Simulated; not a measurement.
# Si: scans of the energy surface, part 3 of 4

Aim: for Si, relax the cell, break the symmetry and see whether a relaxation comes back and disturb the structure and relax it again.

DFT LDA, scalar-relativistic, plane waves, PAW.

### Step 7. The undisturbed cell

The input, input.yaml:

```yaml
crystal:
  lattice:
    - [0.0, 0.0, 3.8167298959]
    - [3.3012718583, -3.3012718583, -1.908364948]
    - [6.6025437166, 6.6025437166, 0.0]
  atoms:
    - { symbol: Si, position: [0.0, 0.0, 0.1788433299] }
    - { symbol: Si, position: [0.5, 0.0, 0.6788433299] }
    - { symbol: Si, position: [0.5, 0.0, 0.3211566701] }
    - { symbol: Si, position: [0.0, 0.0, 0.8211566701] }
    - { symbol: Si, position: [0.8211566701, 0.6423133401, 0.0] }
    - { symbol: Si, position: [0.3211566701, 0.6423133401, 0.5] }
    - { symbol: Si, position: [0.1788433299, 0.3576866599, 0.0] }
    - { symbol: Si, position: [0.6788433299, 0.3576866599, 0.5] }
basis:
  ecutwfc: 420
kpoints:
  mp_grid: { grid: [10, 10, 4] }
hamiltonian:
  xc: lda
scf:
  occupations: { method: gaussian, width: 0.03 }
output:
  forces: true
  stress: true
  eigenvalues: true
  write_density: true
  write_potential: true
  elf: true
  volumetric_format: npy
```

Launch:

```
> dft run input.yaml --threads 1 --pin off --max-ram 2560MiB --backend cpu --events-out ev --progress --plain --runs-dir out
```

The log of the run:

```text
Warning: RAYON_NUM_THREADS=1 ignored (pool sized by the plan → 1); use --threads N
Engine: dft, x86_64-unknown-linux-gnu
Pseudopotentials: kind: paw
Pseudopotential: Si, paw, valence charge 4, recommended cutoff 420 eV (normal), Si.paw
Functional definition: SPW92
  exchange = slater_x
  correlation = pw_c
Crystal: 8 atoms, lattice volume = 166.385 Å³
Basis set: ecut = 420 eV, 3255 PW (Γ)
Bands: 24, of which v1, the nominal top of the filled ones, is band 16 counted from 1 (15 counted from 0)
Symmetry: 16 space group operations
Space group: I4/mmm (ITA 139), of the structure as read, at distance tolerance 5.5e-5 Å
k-points: 93 of 400
Non-local potential: Si, projectors of the file, l = 0: 2, l = 1: 2, l = 2: 2
PAW form: soft (Blöchl's): semilocal exchange-correlation on the pseudo side does not see the compensation charge
PAW frozen core: Si, regenerated for the run's functional, and the local potential with it (the file was generated under x = pbe(κ = 0.804, μ = 0.2195149727645171), c = pbe(β = 0.06672455060314922))
PAW one-centre angular grid: Si, 110 points (default); XC on 64 Gauss nodes
Initial density: superposition of atomic densities (neutral atoms: chi_scale 0, normalization atom), corrected by the library's trained network
Initial wavefunctions: pseudopotential atomic-orbital guess
Functional: x = slater, c = lda
SCF iter   1: F=—  HF=-4868.278910 eV  |F-HF|=—  |Δ(HF+E_count)|=         —  Δρ=3.50e-3  dr2=1.78e-2  ethr=1.77e-3  ⟨swp⟩=7.5  Hψ=13341  notcnv=0  defer=7
preconditioner: auto → Resta (q_TF=auto, 2.073 Å⁻¹)  ε∞=5.4  [insulator: Δε(μ)=0.176 eV  Ē_g=7.744 eV  σ=0.030 eV  W_gap=1.00  n_scr=28 (ndim 8)  ℏωp=16.3 eV  f_vac=0.000  D(μ)=0.00/eV (n_scr^D=0)  ε∞_Penn≈5.4]
SCF iter   2: F=—  HF=-4868.275649 eV  |F-HF|=—  |Δ(HF+E_count)|=   3.26e-3  Δρ=1.94e-3  dr2=5.16e-3  ethr=5.57e-5  ⟨swp⟩=2.1  Hψ=3983  notcnv=0  defer=98
SCF iter   3: F=—  HF=-4868.274301 eV  |F-HF|=—  |Δ(HF+E_count)|=   1.35e-3  Δρ=1.79e-4  dr2=6.74e-5  ethr=1.61e-5  ⟨swp⟩=3.0  Hψ=3774  notcnv=0  defer=98
SCF iter   4: F=—  HF=-4868.274307 eV  |F-HF|=—  |Δ(HF+E_count)|=   6.43e-6  Δρ=5.02e-5  dr2=7.47e-6  ethr=2.11e-7  ⟨swp⟩=1.7  Hψ=2905  notcnv=0  defer=98
SCF iter   5: F=—  HF=-4868.274308 eV  |F-HF|=—  |Δ(HF+E_count)|=   8.60e-7  Δρ=1.02e-5  dr2=2.97e-7  ethr=2.33e-8  ⟨swp⟩=2.0  Hψ=3459  notcnv=0  defer=98
SCF iter   6: F=-4868.274308 eV  HF=-4868.274308 eV  |F-HF|=2.61e-10  |Δ(HF+E_count)|=   1.23e-8  Δρ=1.18e-6  dr2=4.66e-9  ethr=3.13e-10  ⟨swp⟩=13.3  Hψ=16346  notcnv=0
SCF 1 converged in 6 iterations: F = -4868.274308 eV  dr2 = 4.66e-9
SCF converged after 6 iterations
Free energy (F): -4868.274308 eV
Harris-Foulkes:  -4868.274308 eV  (|F-HF|=2.61e-10)
Internal energy: -4868.274308 eV  (E = F + TS)
E sigma→0 (E₀):  -4868.274308 eV
Entropy (-TS):   -0.000000 eV (-0.000 meV/atom)
Fermi energy:    5.946977 eV
--- Per-component energies (eV) ---
  E_band       = 18.749810
  E_kinetic    = 325.062101
  E_local      = -280.275826  (includes V_loc(G=0)·N_el)
  E_nonlocal   = 217.069461
  E_hartree    = 78.666250
  E_xc         = -438.744499
  E_vxc        = -377.362332  (∫ρ·V_xc dr)
  E_paw        = -3889.220132  (= ΣΔE_a)
  E_vpaw       = -23.076170  (= ΣTr[D̂ρ^β])
  E_aug_tail   = 0.000046  (compensation charges beyond the density's cutoff)
  E_ewald      = -881.506354
  E_core_change = 0.674646  (= ΣΔE_core)
  E_smearing   = -0.000000  (= −TS)
  E_closure    = 0.000000  (closes the sum)
  Σ components = -4868.274308   (vs F -4868.274308, Δ=0.00e0)
--- Forces (eV/Å), atoms counted from 1 ---
  atom   1  Si    -0.00359575    -0.00359575     0.00000000
  atom   2  Si    -0.00359575    -0.00359575     0.00000000
  atom   3  Si     0.00359575     0.00359575    -0.00000000
  atom   4  Si     0.00359575     0.00359575    -0.00000000
  atom   5  Si     0.00357046    -0.00357046    -0.00000000
  atom   6  Si     0.00357046    -0.00357046    -0.00000000
  atom   7  Si    -0.00357046     0.00357046     0.00000000
  atom   8  Si    -0.00357046     0.00357046     0.00000000
  max |Σ_I F_I| component: 2.78e-17 eV/Å
--- Stress (GPa, compression-positive) ---
        0.040724       0.000935      -0.000000
        0.000935       0.040724       0.000000
       -0.000000       0.000000      -0.033852
  P = ⅓ Tr σ = 0.0159 GPa (0.159 kbar)
--- Band table (eV; the first three rows and the last of 93) ---
  k-point 0: bands = ["-6.3295", "-5.2976", "-4.3627", "-2.0131", "0.2341", "0.2341", "0.4875", "0.8844", "2.0191", "2.9612", "3.8284", "3.9127", "4.2187", "4.3583", "4.3583", "5.3019", "7.2415", "7.4136", "7.4254", "7.4254", "7.7037", "7.7370", "8.1251", "8.1251"]
  k-point 1: bands = ["-6.2420", "-5.5943", "-3.9248", "-2.3744", "0.2524", "0.3032", "0.4386", "0.7477", "2.4690", "3.2505", "3.8354", "3.8894", "4.2382", "4.2574", "4.3369", "4.7880", "6.9580", "6.9742", "7.5175", "7.5948", "7.7530", "7.9353", "8.0053", "8.1901"]
  k-point 2: bands = ["-5.9856", "-5.9856", "-3.1408", "-3.1408", "0.3337", "0.3337", "0.4958", "0.4958", "3.3285", "3.3285", "3.9445", "3.9445", "4.0548", "4.0548", "4.2866", "4.2866", "6.5741", "6.5741", "7.7733", "7.7733", "7.8783", "7.8783", "8.2410", "8.2410"]
  k-point 92: bands = ["-4.3182", "-4.3182", "-2.2030", "-2.2030", "-1.9426", "-1.9426", "-0.3913", "-0.3913", "1.3634", "1.3634", "3.0530", "3.0530", "3.2933", "3.2933", "3.7455", "3.7455", "7.1940", "7.1940", "7.8072", "7.8072", "8.3219", "8.3219", "9.3664", "9.3664"]
```

Run time: 51 s. Hardware: 1 thread of Intel Xeon at 2.50GHz (Skylake/Cascade Lake), shared host; peak memory 0.54 GiB.

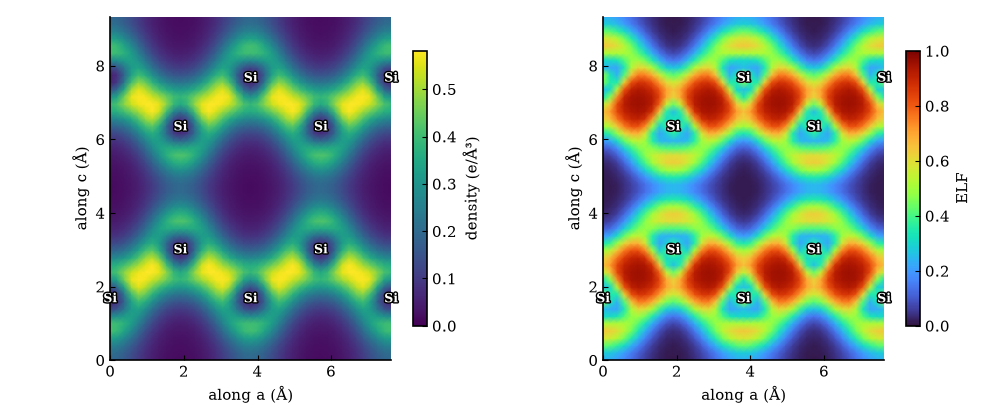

Density (left) and ELF (right) in a lattice plane of the grid's cell (edges 3.82 and 9.34 Å, at 0.000 of the third edge), which holds Si. Only atoms in the plane are labelled. Both are smooth fields of the valence electrons: close to the nuclei they are not physical.

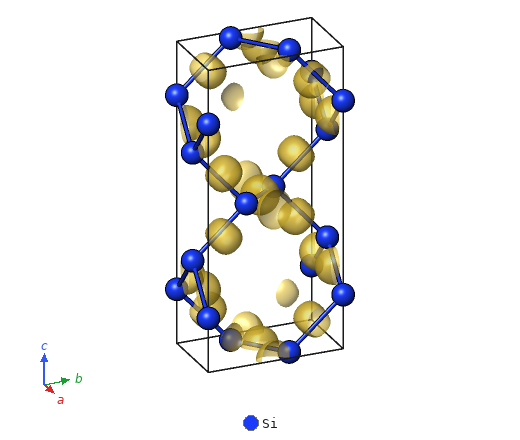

Surface of ELF = 0.85, drawn in one cell.

Outside the cores ELF peaks at 0.95 on the Si–Si line, 1.2 Å from Si.

The cell is repeated 2 times, 8 atoms in all. Reference values: F = -4868.2743 eV; pressure 0.02 GPa; largest force 0.005 eV/Å; gap on the mesh 0.15 eV.

### Step 8. Breaking the symmetry

All atoms moved at random, sigma 0.05 Å a component. Displacements in the unstrained cell, with the mean shift removed:

```
atom  ux (Å)  uy (Å)  uz (Å)
 Si1  -0.067   0.017  -0.024
 Si2   0.018  -0.138  -0.005
 Si3   0.040   0.008  -0.066
 Si4  -0.015   0.052  -0.023
 Si5   0.003   0.052   0.045
 Si6   0.060  -0.016   0.065
 Si7  -0.018   0.052   0.003
 Si8  -0.022  -0.028   0.005
```

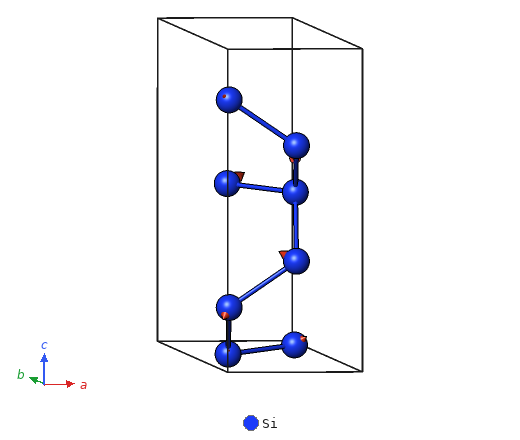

The displacements as arrows, enlarged. Each atom of the cell is drawn once.

### Step 9. Single point of the disturbed structure

The input, input.yaml:

```yaml
crystal:
  lattice:
    - [0.0, 0.0, 3.8167298959]
    - [3.3012718583, -3.3012718583, -1.908364948]
    - [6.6025437166, 6.6025437166, 0.0]
  atoms:
    - { symbol: Si, position: [-0.0127145081, -0.012752472, 0.1751127882] }
    - { symbol: Si, position: [0.51052112, 0.0236176159, 0.6697727738] }
    - { symbol: Si, position: [0.485256867, 0.0048957892, 0.3248068923] }
    - { symbol: Si, position: [-0.0112411066, -0.0102623929, 0.8239698677] }
    - { symbol: Si, position: [0.8292297189, 0.6348399472, 0.0041947578] }
    - { symbol: Si, position: [0.3440261572, 0.6538414298, 0.5033922513] }
    - { symbol: Si, position: [0.1742362071, 0.3471578936, 0.0025625896] }
    - { symbol: Si, position: [0.6806855446, 0.3586621892, 0.4961880793] }
basis:
  ecutwfc: 420
kpoints:
  mp_grid: { grid: [10, 10, 4] }
hamiltonian:
  xc: lda
scf:
  occupations: { method: gaussian, width: 0.03 }
output:
  forces: true
  stress: true
  eigenvalues: true
```

Launch:

```
> dft run input.yaml --threads 1 --pin off --max-ram 2560MiB --backend cpu --events-out ev --progress --plain --runs-dir out
```

The log of the run, shortened:

```text
Warning: RAYON_NUM_THREADS=1 ignored (pool sized by the plan → 1); use --threads N
[...]
[... 3 set-up lines as earlier in the session ...]
[...]
Crystal: 8 atoms, lattice volume = 166.385 Å³
Basis set: ecut = 420 eV, 3255 PW (Γ)
Bands: 24, of which v1, the nominal top of the filled ones, is band 16 counted from 1 (15 counted from 0)
[... 1 set-up line as earlier in the session ...]
[...]
  atom   5  Si    -0.65540974     0.00683648    -0.53332984
  atom   6  Si    -0.55232557     0.19240135    -0.71065442
  atom   7  Si     0.00460454    -0.27875101     0.48295234
  atom   8  Si     0.79409494    -1.11968842     0.59305277
[...]
--- Stress (GPa, compression-positive) ---
        1.953249      -0.493184      -0.376823
       -0.493184       1.865633       1.017768
       -0.376823       1.017768      -2.125256
  P = ⅓ Tr σ = 0.5645 GPa (5.645 kbar)
--- Band table (eV; the first three rows and the last of 204) ---
[... band rows left out ...]
[...]
```

It took 2 min on 1 thread of Intel Xeon at 2.50GHz (Skylake/Cascade Lake), shared host; peak memory 0.85 GiB.

### Step 10. Zero of the scan

The input, input.yaml:

```yaml
crystal:
  lattice:
    - [0.0, 0.0, -3.8167298959]
    - [0.0, -6.6025437166, 0.0]
    - [-6.6025437166, 0.0, 0.0]
  atoms:
    - { symbol: Si, position: [0.5, 0.3211566701, 0.3211566701] }
    - { symbol: Si, position: [0.0, 0.8211566701, 0.8211566701] }
    - { symbol: Si, position: [1.0, 0.1788433299, 0.1788433299] }
    - { symbol: Si, position: [0.5, 0.6788433299, 0.6788433299] }
    - { symbol: Si, position: [0.0, 0.8211566701, 0.1788433299] }
    - { symbol: Si, position: [0.5, 0.3211566701, 0.6788433299] }
    - { symbol: Si, position: [0.0, 0.1788433299, 0.8211566701] }
    - { symbol: Si, position: [0.5, 0.6788433299, 0.3211566701] }
basis:
  ecutwfc: 420
kpoints:
  mp_grid: { grid: [10, 6, 6] }
hamiltonian:
  xc: lda
scf:
  occupations: { method: gaussian, width: 0.03 }
output:
  forces: true
  stress: true
  eigenvalues: true
  write_density: true
  write_potential: true
  elf: true
  volumetric_format: npy
```

Launch:

```
> dft run input.yaml --threads 1 --pin off --max-ram 2560MiB --backend cpu --events-out ev --progress --plain --runs-dir out
```

The log of the run:

```text
Warning: RAYON_NUM_THREADS=1 ignored (pool sized by the plan → 1); use --threads N
[... 6 set-up lines as earlier in the session ...]
Crystal: 8 atoms, lattice volume = 166.385 Å³
Basis set: ecut = 420 eV, 3253 PW (Γ)
Bands: 24, of which v1, the nominal top of the filled ones, is band 16 counted from 1 (15 counted from 0)
Symmetry: 32 space group operations
[... 1 set-up line as earlier in the session ...]
k-points: 60 of 360
[... 7 set-up lines as earlier in the session ...]
SCF iter   1: F=—  HF=-4868.279168 eV  |F-HF|=—  |Δ(HF+E_count)|=         —  Δρ=3.50e-3  dr2=1.78e-2  ethr=1.77e-3  ⟨swp⟩=7.3  Hψ=8488  notcnv=0  defer=7
preconditioner: auto → Resta (q_TF=auto, 2.073 Å⁻¹)  ε∞=5.4  [insulator: Δε(μ)=0.125 eV  Ē_g=7.735 eV  σ=0.030 eV  W_gap=1.00  n_scr=22 (ndim 8)  ℏωp=16.3 eV  f_vac=0.000  D(μ)=0.01/eV (n_scr^D=0)  ε∞_Penn≈5.4]
SCF iter   2: F=—  HF=-4868.275855 eV  |F-HF|=—  |Δ(HF+E_count)|=   3.31e-3  Δρ=1.94e-3  dr2=5.16e-3  ethr=5.57e-5  ⟨swp⟩=2.1  Hψ=2474  notcnv=0  defer=72
SCF iter   3: F=—  HF=-4868.274506 eV  |F-HF|=—  |Δ(HF+E_count)|=   1.35e-3  Δρ=1.80e-4  dr2=6.78e-5  ethr=1.61e-5  ⟨swp⟩=3.0  Hψ=2410  notcnv=0  defer=72
SCF iter   4: F=—  HF=-4868.274510 eV  |F-HF|=—  |Δ(HF+E_count)|=   4.19e-6  Δρ=4.98e-5  dr2=7.32e-6  ethr=2.12e-7  ⟨swp⟩=1.8  Hψ=1964  notcnv=0  defer=72
SCF iter   5: F=—  HF=-4868.274511 eV  |F-HF|=—  |Δ(HF+E_count)|=   8.43e-7  Δρ=1.01e-5  dr2=2.96e-7  ethr=2.29e-8  ⟨swp⟩=2.0  Hψ=2238  notcnv=0  defer=72
SCF iter   6: F=-4868.274511 eV  HF=-4868.274511 eV  |F-HF|=1.46e-10  |Δ(HF+E_count)|=   1.27e-8  Δρ=1.18e-6  dr2=4.67e-9  ethr=3.13e-10  ⟨swp⟩=13.6  Hψ=10419  notcnv=0
SCF 1 converged in 6 iterations: F = -4868.274511 eV  dr2 = 4.67e-9
SCF converged after 6 iterations
Free energy (F): -4868.274511 eV
Harris-Foulkes:  -4868.274511 eV  (|F-HF|=1.46e-10)
Internal energy: -4868.274500 eV  (E = F + TS)
E sigma→0 (E₀):  -4868.274505 eV
Entropy (-TS):   -0.000011 eV (-0.001 meV/atom)
Fermi energy:    5.923200 eV
--- Per-component energies (eV) ---
  E_band       = 18.748085
  E_kinetic    = 325.059818
  E_local      = -280.273530  (includes V_loc(G=0)·N_el)
  E_nonlocal   = 217.070244
  E_hartree    = 78.664523
  E_xc         = -438.744411
  E_vxc        = -377.362066  (∫ρ·V_xc dr)
  E_paw        = -3889.219480  (= ΣΔE_a)
  E_vpaw       = -23.075518  (= ΣTr[D̂ρ^β])
  E_aug_tail   = 0.000046  (compensation charges beyond the density's cutoff)
  E_ewald      = -881.506354
  E_core_change = 0.674646  (= ΣΔE_core)
  E_smearing   = -0.000011  (= −TS)
  E_closure    = 0.000000  (closes the sum)
  Σ components = -4868.274511   (vs F -4868.274511, Δ=0.00e0)
--- Forces (eV/Å), atoms counted from 1 ---
  atom   1  Si    -0.00347995    -0.00347995     0.00000000
  atom   2  Si    -0.00347995    -0.00347995     0.00000000
  atom   3  Si     0.00347995     0.00347995    -0.00000000
  atom   4  Si     0.00347995     0.00347995    -0.00000000
  atom   5  Si     0.00347995    -0.00347995     0.00000000
  atom   6  Si     0.00347995    -0.00347995    -0.00000000
  atom   7  Si    -0.00347995     0.00347995     0.00000000
  atom   8  Si    -0.00347995     0.00347995     0.00000000
  max |Σ_I F_I| component: 8.67e-18 eV/Å
--- Stress (GPa, compression-positive) ---
        0.039716       0.000000       0.000000
        0.000000       0.039716       0.000000
        0.000000       0.000000      -0.031949
  P = ⅓ Tr σ = 0.0158 GPa (0.158 kbar)
--- Band table (eV; the first three rows and the last of 60) ---
  k-point 0: bands = ["-6.3295", "-4.0781", "-4.0781", "-3.4000", "-2.0132", "0.2340", "0.2340", "0.7050", "2.0190", "2.8770", "4.3583", "4.3583", "5.3018", "5.6462", "5.8729", "5.8729", "6.1328", "7.2415", "7.4253", "7.4253", "8.1251", "8.1251", "8.8820", "9.1683"]
  k-point 1: bands = ["-6.2515", "-4.5316", "-3.9977", "-2.9102", "-2.3118", "-0.1176", "0.6743", "0.8921", "2.3852", "2.9435", "4.1918", "4.4206", "4.7941", "5.2776", "5.5189", "5.6409", "6.2327", "7.4658", "7.4799", "7.5085", "7.9152", "8.1982", "9.0978", "9.4572"]
  k-point 2: bands = ["-6.0198", "-5.1331", "-3.7590", "-2.8618", "-2.1979", "-0.7800", "1.4369", "1.6431", "2.8459", "3.1383", "3.8271", "4.0369", "4.0956", "4.6021", "5.0833", "5.2187", "6.4862", "7.3524", "7.7532", "7.9109", "8.0507", "8.4124", "8.6289", "9.1562"]
  k-point 59: bands = ["-4.1857", "-4.1857", "-2.1347", "-2.1347", "-2.1347", "-2.1347", "-1.1602", "-1.1602", "2.4326", "2.4326", "3.7784", "3.7784", "3.7784", "3.7784", "3.8045", "3.8045", "6.0194", "6.0194", "7.2052", "7.2052", "7.2052", "7.2052", "8.0730", "8.0730"]
```

Wall time 34 s (1 thread of Intel Xeon at 2.50GHz (Skylake/Cascade Lake), shared host); peak memory 0.47 GiB.

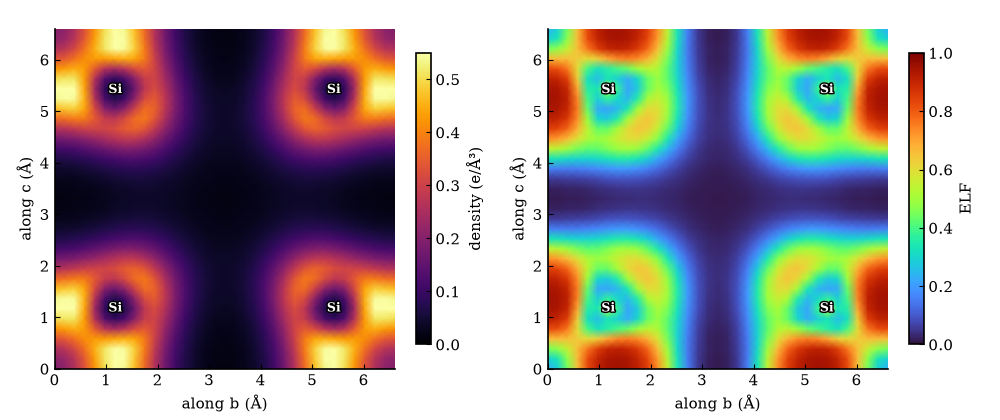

Density (left) and ELF (right) in a lattice plane of the grid's cell (edges 6.60 and 6.60 Å, at 0.000 of the third edge), which holds Si. Only atoms in the plane are labelled. Both are smooth fields of the valence electrons: close to the nuclei they are not physical.

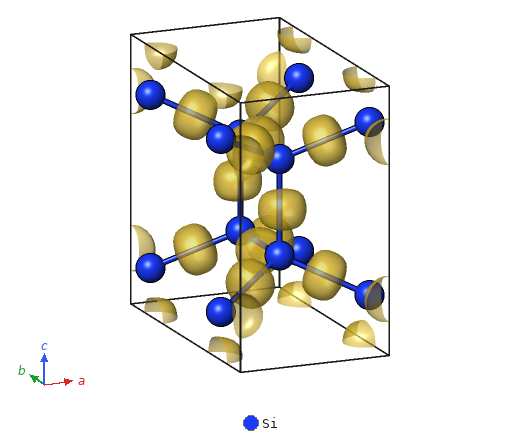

Surface of ELF = 0.85, drawn in one cell.

The highest ELF values outside the cores: 0.95 on the Si–Si line, 1.1 Å from Si.

The cell is repeated 2 times, 8 atoms in all. The reference gives a free energy of -4868.2745 eV, pressure 0.02 GPa, largest force 0.005 eV/Å and gap on the mesh 0.10 eV.

### Step 11. Breaking the symmetry

All atoms moved at random, sigma 0.1 Å a component, cell strained at random, sigma 0.01. Displacements in the unstrained cell, with the mean shift removed:

| atom | ux (Å) | uy (Å) | uz (Å) |
| --- | --- | --- | --- |
| Si1 | 0.017 | 0.147 | -0.019 |
| Si2 | -0.006 | -0.042 | -0.003 |
| Si3 | 0.154 | -0.031 | 0.014 |
| Si4 | 0.050 | 0.159 | 0.077 |
| Si5 | -0.078 | 0.049 | 0.032 |
| Si6 | 0.032 | -0.045 | -0.103 |
| Si7 | -0.081 | -0.045 | -0.009 |
| Si8 | -0.088 | -0.193 | 0.010 |

Strain (xx, yy, zz, yz, xz, xy; engineering shear): (-0.0040, -0.0015, 0.0135, -0.0006, -0.0086, 0.0099).

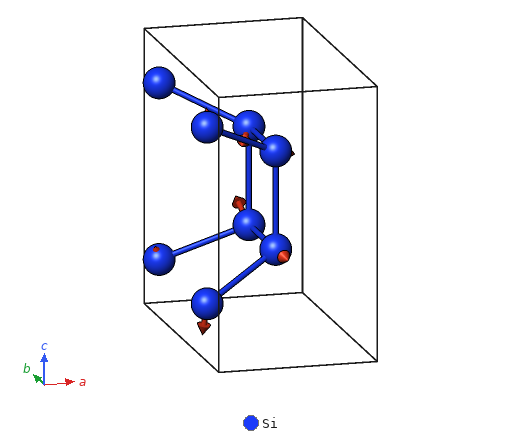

The displacements as arrows, enlarged. Each atom of the cell is drawn once.

(Continued in part 4 of 4.)
